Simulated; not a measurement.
LiHf4O8 (charge +1): single-point calculation

The run: single-point calculation of LiHf4O8 (defect cell, 13 atoms in the cell, total charge +1). Method and program: DFT PBE, scalar-relativistic, plane waves, PAW, PAW set soft_1, no spin polarisation.

The structure derives from a Materials Project entry. Figures and captions count atoms from 1; the log counts them from 0 in places.

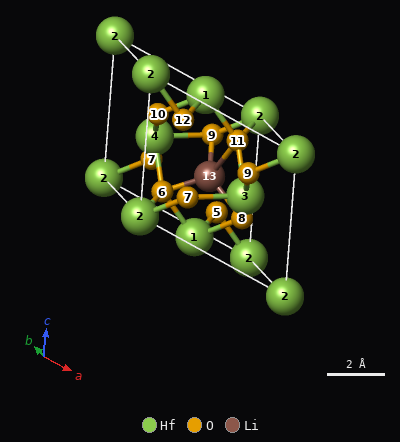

Figure 1. The structure as given in the input (ball-and-stick view of the cell of the calculation, seen slightly off an axis; atoms are numbered from 1 in the order of the input).

### The input
```yaml
crystal:
  lattice:
    - [0.0, 4.881294654, 3.2380276089]
    - [0.0, -4.881294654, 3.2380276089]
    - [4.881294654, 0.0, -3.2380276089]
  atoms:
    - { symbol: Hf, position: [0.5, 0.5, 0.0] }
    - { symbol: Hf, position: [0.0, 0.0, 0.0] }
    - { symbol: Hf, position: [0.75, 0.25, 0.5] }
    - { symbol: Hf, position: [0.25, 0.75, 0.5] }
    - { symbol: O, position: [0.75, 0.9448368016, 0.1948368016] }
    - { symbol: O, position: [0.25, 0.4448368016, 0.1948368016] }
    - { symbol: O, position: [0.3051631984, 0.0, 0.3051631984] }
    - { symbol: O, position: [0.8051631984, 0.5, 0.3051631984] }
    - { symbol: O, position: [0.6948368016, 0.0, 0.6948368016] }
    - { symbol: O, position: [0.1948368016, 0.5, 0.6948368016] }
    - { symbol: O, position: [0.75, 0.5551631984, 0.8051631984] }
    - { symbol: O, position: [0.25, 0.0551631984, 0.8051631984] }
    - { symbol: Li, position: [0.6115034682, -0.3333333333, 0.4448368016] }
total_charge: 1
basis:
  ecutwfc: 420
kpoints:
  mp_grid: { grid: [4, 4, 4] }
hamiltonian:
  xc: pbe
  pseudopotentials: { kind: paw, paw: { folder: soft_1 } }
scf:
  occupations: { method: gaussian, width: 0.05 }
output:
  forces: true
  stress: true
  eigenvalues: true
  write_density: true
  write_potential: true
  elf: true
  volumetric_format: npy
```

Machine: 4 threads of Arm Neoverse N1, 98 GiB of memory available, shared host.

Command:
```bash
dft run input.yaml --threads 4 --pin off --max-ram 8192MiB --backend cpu --events-out ev --progress --plain --runs-dir out
```

### What the program printed
```
Engine: dft, aarch64-unknown-linux-gnu
Pseudopotentials: kind: paw
Pseudopotential: Hf, paw, valence charge 26, recommended cutoff 420 eV (normal), [file]
Pseudopotential: O, paw, valence charge 6, recommended cutoff 420 eV (normal), [file]
Pseudopotential: Li, paw, valence charge 3, recommended cutoff 420 eV (normal), [file]
Functional definition: PBE
  parameter kappa = 0.804
  parameter beta = 0.06672455060314922
  exchange = pbe_x(kappa = kappa, mu = beta*pi^2/3)
  correlation = pbe_c(beta = beta)
Crystal: 13 atoms, lattice volume = 154.305 Å³
Basis set: ecut = 420 eV, 3007 PW (Γ), exchange–correlation on 80×80×80 points (8 copies of the dense FFT grid, shifted against one another)
Bands: 93, of which v1, the nominal top of the filled ones, is band 77 counted from 1 (76 counted from 0)
Symmetry: 1 space group operations
Space group: P1 (ITA 1), of the structure as read, at distance tolerance 5.4e-5 Å
k-points: 36 of 64 (time reversal used)
Non-local potential: Hf, projectors of the file, l = 0: 3, l = 1: 2, l = 2: 2, l = 3: 3
Non-local potential: O, projectors of the file, l = 0: 2, l = 1: 2, l = 2: 1
Non-local potential: Li, projectors of the file, l = 0: 3, l = 1: 2, l = 2: 1
PAW form: soft (Blöchl's): semilocal exchange-correlation on the pseudo side does not see the compensation charge
PAW one-centre angular grid: Hf, 590 points (default); XC on 64 Gauss nodes
PAW one-centre angular grid: O, 110 points (default); XC on 64 Gauss nodes
PAW one-centre angular grid: Li, 110 points (default); XC on 96 Gauss nodes
Initial density: superposition of atomic densities (chi_scale 0.1, normalization cell, long waves kept (reshape's long-wave potential 0.01 eV rms))
Initial wavefunctions: pseudopotential atomic-orbital guess
Functional: x = pbe(κ = 0.804, μ = 0.2195149727645171), c = pbe(β = 0.06672455060314922)
SCF iter   1: F=—  HF=-67676.806127 eV  |F-HF|=—  |Δ(HF+E_count)|=         —  Δρ=1.26e-1  dr2=2.33e1  ethr=3.10e-3  ⟨swp⟩=5.9  Hψ=10937  notcnv=0  defer=12
preconditioner: auto → Resta (q_TF=auto, 2.727 Å⁻¹)  ε∞=4.3  [insulator: Δε(μ)=1.986 eV  Ē_g=19.729 eV  σ=0.050 eV  W_gap=1.00  n_scr=54 (ndim 8)  ℏωp=35.9 eV  f_vac=0.005  D(μ)=0.00/eV (n_scr^D=0)  ε∞_Penn≈4.3]
SCF iter   2: F=—  HF=-67670.065259 eV  |F-HF|=—  |Δ(HF+E_count)|=    6.74e0  Δρ=5.31e-2  dr2=5.10e0  ethr=3.10e-3  ⟨swp⟩=3.0  Hψ=7038  notcnv=0  defer=369
SCF iter   3: F=—  HF=-67668.182020 eV  |F-HF|=—  |Δ(HF+E_count)|=    1.88e0  Δρ=1.91e-2  dr2=7.60e-1  ethr=3.10e-3  ⟨swp⟩=2.4  Hψ=5074  notcnv=0  defer=369
SCF iter   4: F=—  HF=-67667.855689 eV  |F-HF|=—  |Δ(HF+E_count)|=   3.26e-1  Δρ=1.06e-2  dr2=1.34e-1  ethr=4.93e-4  ⟨swp⟩=2.9  Hψ=6957  notcnv=0  defer=373
SCF iter   5: F=—  HF=-67667.936675 eV  |F-HF|=—  |Δ(HF+E_count)|=   8.10e-2  Δρ=4.46e-3  dr2=2.95e-2  ethr=8.73e-5  ⟨swp⟩=2.0  Hψ=5051  notcnv=0  defer=373
SCF iter   6: F=—  HF=-67667.929632 eV  |F-HF|=—  |Δ(HF+E_count)|=   7.04e-3  Δρ=1.32e-3  dr2=2.25e-3  ethr=1.92e-5  ⟨swp⟩=2.0  Hψ=5663  notcnv=0  defer=373
SCF iter   7: F=—  HF=-67667.932273 eV  |F-HF|=—  |Δ(HF+E_count)|=   2.64e-3  Δρ=6.05e-4  dr2=4.01e-4  ethr=1.46e-6  ⟨swp⟩=2.0  Hψ=5715  notcnv=0  defer=373
SCF iter   8: F=—  HF=-67667.932442 eV  |F-HF|=—  |Δ(HF+E_count)|=   1.69e-4  Δρ=2.72e-4  dr2=8.57e-5  ethr=2.61e-7  ⟨swp⟩=2.0  Hψ=5748  notcnv=0  defer=373
SCF iter   9: F=—  HF=-67667.932404 eV  |F-HF|=—  |Δ(HF+E_count)|=   3.77e-5  Δρ=8.92e-5  dr2=1.22e-5  ethr=5.57e-8  ⟨swp⟩=2.1  Hψ=5998  notcnv=0  defer=373
SCF iter  10: F=—  HF=-67667.932328 eV  |F-HF|=—  |Δ(HF+E_count)|=   7.65e-5  Δρ=1.85e-5  dr2=5.08e-7  ethr=7.89e-9  ⟨swp⟩=2.1  Hψ=5180  notcnv=0  defer=373
SCF iter  11: F=-67667.932328 eV  HF=-67667.932328 eV  |F-HF|=2.33e-8  |Δ(HF+E_count)|=   3.30e-7  Δρ=4.85e-6  dr2=3.09e-8  ethr=6.49e-11  ⟨swp⟩=20.2  Hψ=33954  notcnv=0
SCF 1 converged in 11 iterations: F = -67667.932328 eV  dr2 = 3.09e-8
  greatest PAW one-centre occupation: 1.000 electrons in one spin orbital (limit 2), on the Li atom at site 12 (counted from 0), in its partial waves of l = 0
```

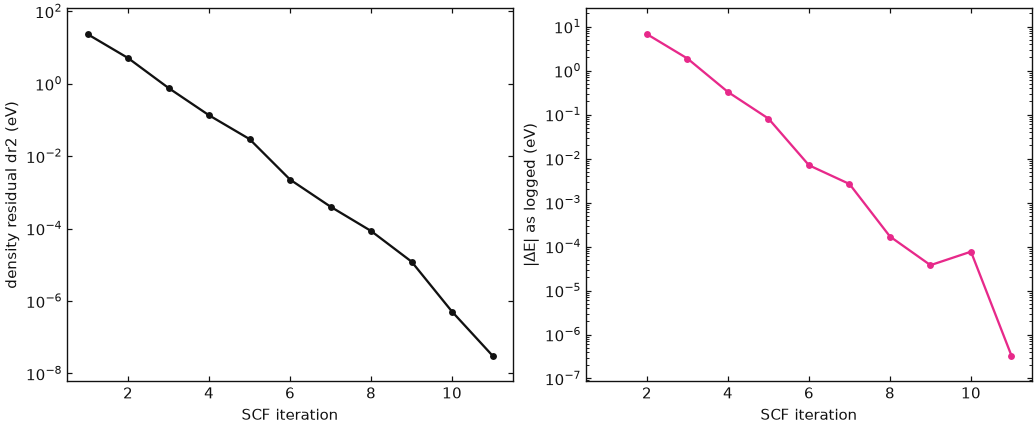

Figure 2. Convergence of the self-consistent field: density residual dr2 and size of the energy change against the SCF iteration. The residual falls at every step.

```
SCF converged after 11 iterations
Free energy (F): -67667.932328 eV
Harris-Foulkes:  -67667.932328 eV  (|F-HF|=2.33e-8)
Internal energy: -67667.932328 eV  (E = F + TS)
E sigma→0 (E₀):  -67667.932328 eV
Fermi energy:    13.289123 eV
--- Per-component energies (eV) ---
  E_band       = -473.729084
  E_kinetic    = 2969.921786
  E_local      = -31047.762869  (includes V_loc(G=0)·N_el)
  E_nonlocal   = 655.014147
  E_hartree    = 14656.585765
  E_xc         = -1637.829939
  E_vxc        = -1748.527204  (∫ρ·V_xc dr)
  E_paw        = -32124.566942  (= ΣΔE_a)
  E_vpaw       = -615.549388  (= ΣTr[D̂ρ^β])
  E_aug_tail   = 0.006437  (compensation charges beyond the density's cutoff)
  E_ewald      = -21139.300713
  E_smearing   = -0.000000  (= −TS)
  E_closure    = 0.000000  (closes the sum)
  E_deformation_potential = 20.970964  (in the stress; not in F)
  Σ components = -67667.932328   (vs F -67667.932328, Δ=0.00e0)
--- Forces (eV/Å), atoms counted from 1 ---
  atom   1  Hf    -4.13329133     0.23071356     0.93612368
  atom   2  Hf     1.27143045     0.91960739    -0.15185693
  atom   3  Hf    -0.07263396     0.47279662     0.15772508
  atom   4  Hf     0.69950582    -2.44791719    -0.88966716
  atom   5  O      0.27543121     0.11434389    -0.53691213
  atom   6  O      0.39863604    -0.08108448     0.36641548
  atom   7  O      0.04842324     0.02909617     0.05428303
  atom   8  O      0.12847712    -0.86413060    -0.27039006
  atom   9  O     -0.25096664     0.33501033    -0.30710924
  atom  10  O     -0.04848972     0.06686490     0.11091079
  atom  11  O     -0.51973955    -0.37345357     0.37420808
  atom  12  O     -0.04935404    -0.12918061    -0.14382248
  atom  13  Li     2.25251346     1.72729676     0.30009051
  max |Σ_I F_I| component: 5.79e-5 eV/Å
--- Stress (GPa, compression-positive) ---
       13.719001      -1.406133      -0.738251
       -1.406154      10.189826       1.539647
       -0.738242       1.539644       6.919066
  P = ⅓ Tr σ = 10.2760 GPa (102.760 kbar)
--- Band table (eV; the first three rows and the last of 36) ---
  k-point 0: bands = ["-49.0685", "-49.0386", "-49.0085", "-48.9521", "-32.6178", "-18.1159", "-18.1019", "-17.9824", "-17.9149", "-17.8013", "-17.7575", "-17.7032", "-17.6908", "-17.6516", "-17.6268", "-17.5281", "-17.4656", "-6.2671", "-5.7292", "-5.1201", "-5.0674", "-4.9090", "-4.7986", "-4.2995", "-4.1912", "1.0714", "1.0839", "1.0857", "1.0984", "1.1073", "1.1126", "1.1201", "1.1274", "1.1333", "1.1391", "1.1433", "1.1455", "1.1519", "1.1563", "1.1585", "1.1692", "1.1796", "1.1863", "1.1922", "1.1939", "1.2009", "1.2097", "1.2223", "1.2303", "1.2379", "1.2506", "1.2933", "1.3022", "5.9533", "6.5180", "7.1186", "7.1277", "7.1907", "7.4065", "7.6746", "7.8988", "7.9812", "8.3569", "8.4474", "9.1421", "9.3595", "9.4007", "9.4673", "9.7900", "10.1637", "10.2360", "10.4431", "10.8151", "10.9757", "11.0289", "11.0519", "11.4487", "15.1296", "15.5512", "16.1226", "16.2732", "16.5092", "16.9321", "16.9403", "17.1239", "17.1611", "17.5351", "17.6977", "17.8069", "19.0351", "19.4500", "20.0948", "20.6982"]
  k-point 1: bands = ["-49.0684", "-49.0386", "-49.0086", "-48.9522", "-32.6178", "-18.1261", "-18.1136", "-17.9674", "-17.8889", "-17.7933", "-17.7531", "-17.7089", "-17.6896", "-17.6727", "-17.6345", "-17.5228", "-17.4708", "-6.1043", "-5.7469", "-5.2947", "-5.1212", "-4.8726", "-4.7282", "-4.3398", "-4.2155", "1.0736", "1.0836", "1.0898", "1.1022", "1.1087", "1.1154", "1.1187", "1.1269", "1.1322", "1.1391", "1.1431", "1.1439", "1.1515", "1.1548", "1.1602", "1.1683", "1.1762", "1.1783", "1.1897", "1.1942", "1.2088", "1.2118", "1.2243", "1.2294", "1.2362", "1.2499", "1.2736", "1.2838", "6.3996", "6.8224", "6.8724", "6.9009", "7.5145", "7.7974", "7.8404", "7.9254", "8.0120", "8.4996", "8.5641", "8.9407", "9.2051", "9.4237", "9.5218", "9.7836", "9.8312", "9.9427", "10.1954", "10.4009", "10.5574", "10.7254", "10.8480", "11.2494", "15.3969", "15.7207", "15.7800", "15.8900", "16.7790", "17.1747", "17.2154", "17.3738", "17.5992", "17.9121", "17.9299", "18.2747", "18.5750", "19.8578", "20.2958", "20.5205"]
  k-point 2: bands = ["-49.0683", "-49.0387", "-49.0086", "-48.9522", "-32.6179", "-18.1370", "-18.1251", "-17.9465", "-17.8419", "-17.7797", "-17.7643", "-17.7553", "-17.6943", "-17.6703", "-17.6352", "-17.5161", "-17.4773", "-5.8712", "-5.8190", "-5.2836", "-5.1379", "-5.0341", "-4.8280", "-4.2936", "-4.1955", "1.0758", "1.0835", "1.0926", "1.1051", "1.1109", "1.1175", "1.1222", "1.1283", "1.1326", "1.1399", "1.1430", "1.1456", "1.1493", "1.1521", "1.1634", "1.1650", "1.1738", "1.1839", "1.1868", "1.1916", "1.1972", "1.2093", "1.2145", "1.2257", "1.2350", "1.2372", "1.2740", "1.2824", "6.7054", "6.7607", "7.0875", "7.2233", "7.8681", "7.9320", "7.9680", "8.0859", "8.3273", "8.5448", "8.5823", "8.7154", "9.0068", "9.0902", "9.3399", "9.5614", "9.6108", "9.7502", "9.9973", "10.0752", "10.2076", "10.4632", "10.8369", "10.9504", "15.3465", "15.5630", "15.6995", "15.9932", "17.4278", "17.4817", "17.5034", "17.6068", "17.6793", "17.7470", "18.1413", "18.1964", "19.6572", "19.7341", "20.3638", "20.4389"]
  k-point 35: bands = ["-49.0683", "-49.0387", "-49.0086", "-48.9522", "-32.6180", "-18.1224", "-18.0973", "-17.9930", "-17.9087", "-17.8240", "-17.7563", "-17.7013", "-17.6761", "-17.6604", "-17.6070", "-17.5160", "-17.4776", "-5.9912", "-5.9124", "-5.1136", "-5.0696", "-4.9030", "-4.8218", "-4.3603", "-4.2533", "1.0712", "1.0821", "1.0880", "1.0988", "1.1070", "1.1171", "1.1203", "1.1300", "1.1323", "1.1350", "1.1445", "1.1483", "1.1520", "1.1527", "1.1608", "1.1688", "1.1779", "1.1867", "1.1928", "1.1942", "1.2001", "1.2111", "1.2215", "1.2281", "1.2367", "1.2473", "1.2795", "1.2865", "6.1989", "6.2309", "7.2798", "7.3507", "7.8449", "7.9497", "8.0617", "8.1376", "8.2014", "8.2140", "8.7553", "8.9820", "9.2556", "9.3451", "9.4273", "9.5048", "9.5797", "9.6319", "10.1429", "10.2173", "10.5394", "10.5987", "10.6181", "10.6607", "15.4102", "15.6017", "16.6052", "16.8373", "16.9693", "17.0603", "17.2473", "17.3157", "17.4167", "17.4956", "17.7409", "17.8993", "19.4210", "19.4869", "20.7737", "20.8313"]
```

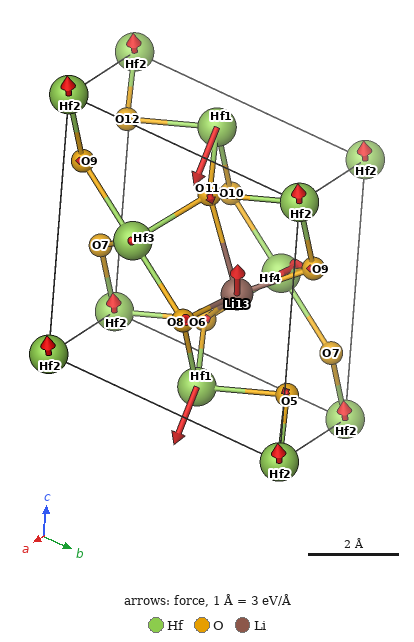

Figure 3. Forces on the atoms as red arrows (ball-and-stick view of the cell of the calculation, seen slightly off an axis; atoms are numbered from 1 in the order of the input); the smallest are left out. The largest act on Hf1 (4.24 eV/Å); Li13 (2.85 eV/Å); Hf4 (2.70 eV/Å); Hf2 (1.58 eV/Å). The geometry is not a stationary point of this energy.

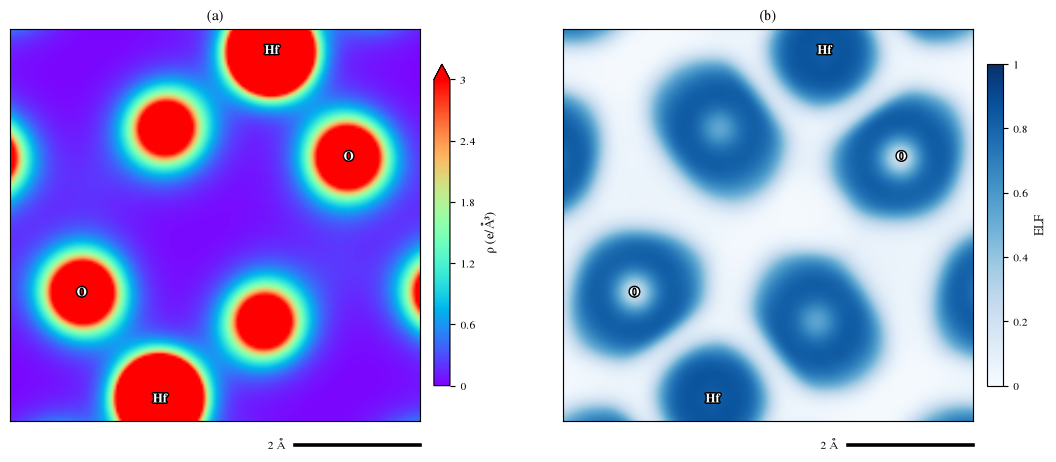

Figure 4. (a) valence electron density; (b) electron localisation function on the (101̄) plane of the calculation cell. Hf–O (2.11 Å): the density is about 0.65 e/Å³ at the midpoint; the ELF peaks at about 0.85 in the valence shell of O, 0.6 Å from its nucleus, and drops to about 0.20 between the two atoms. Away from the nuclei the density in this plane falls to 0.02 e/Å³ at its lowest. The strong features right at Hf lie inside the PAW spheres (semicore, d or f shells) and say nothing about bonding. In a PAW calculation such maps are meaningful between the atoms, not at the nuclei.

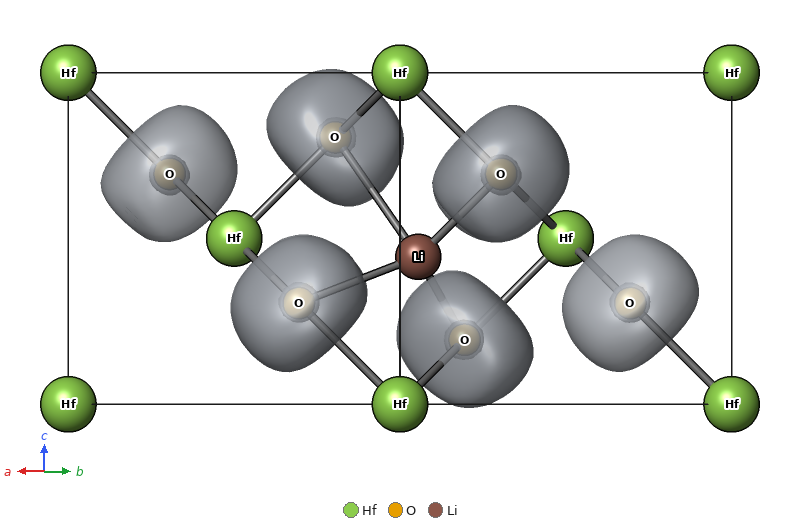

Figure 5. Isosurface of the ELF at 0.6 (grey), seen along [110]. Core shells and regions of very low density are left out. Sticks mark near contacts. The outline is the calculation cell. Along the contacts the grid gives the following. Li–O (1.77 Å): the ELF is about 0.65 at the midpoint. Hf–O (2.10 Å): the ELF peaks at about 0.80 in the valence shell of O, 0.6 Å from its nucleus, and drops to about 0.20 between the two atoms.

### Key numbers

- outcome: converged
- electrons treated: 154
- free energy: −67667.9323 eV
- Fermi energy: 13.289 eV
- gap on the k-point mesh: 3.68 eV
- pressure: 10.28 GPa
- largest force (length of the vector): 4.244 eV/Å
- wall time: 46 s (CPU time 3 min)
- peak memory: 0.78 GiB

Spin–orbit coupling is left out, which matters for Hf.
